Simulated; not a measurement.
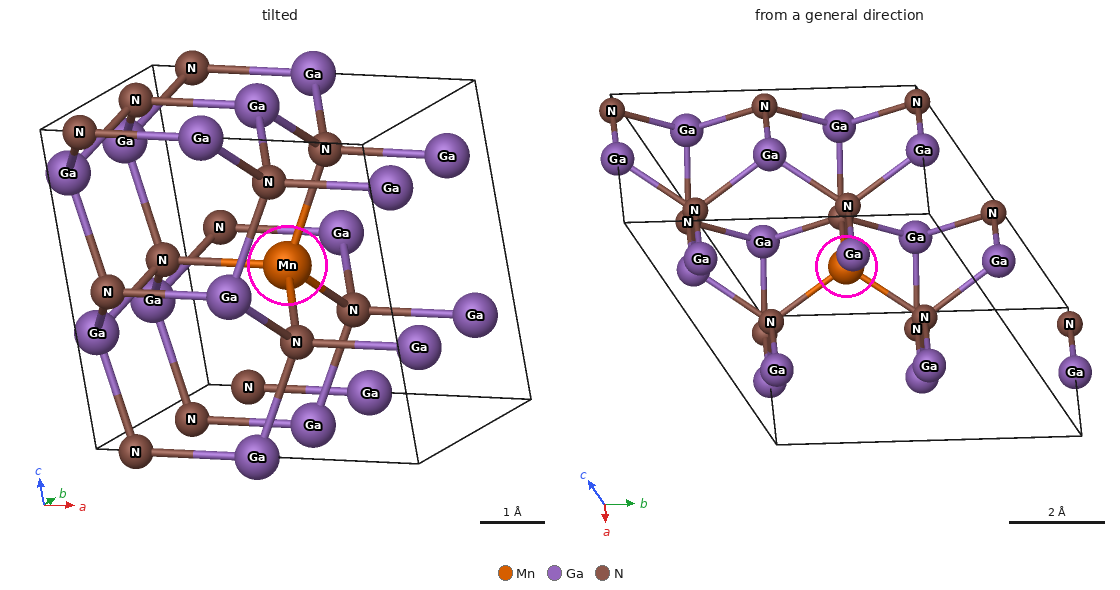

The image is a ball-and-stick drawing of a crystal, viewed slightly off an axis and from a general direction. Thin lines show the supercell, with boundary atoms drawn in all their periodic places. The host is GaN, in a cell of 16 sites, and the cell is neutral. A ring marks the defect's site.

What defect is present?

Manganese on a gallium site (a substitutional impurity). It is bonded to four N in a tetrahedral arrangement at about 2.0 Å.

Computational set-up: DFT PBE, scalar-relativistic, plane waves, PAW, a 420 eV plane-wave basis, k-points on a 3×3×3 grid, Gaussian smearing of 0.01 eV, collinear spins.

Is a magnetic moment found?

Yes, 4.0 μB in the cell.

The atoms were relaxed in the host's cell with the program, DFT PBE, scalar-relativistic, plane waves, PAW.

Time and hardware: the PBE relaxation behind this (16 atoms in its input) took 78 s on 4 threads of AMD EPYC (Zen 3), with a peak memory of 0.94 GiB. The machine was shared with other jobs. The program was a development build.
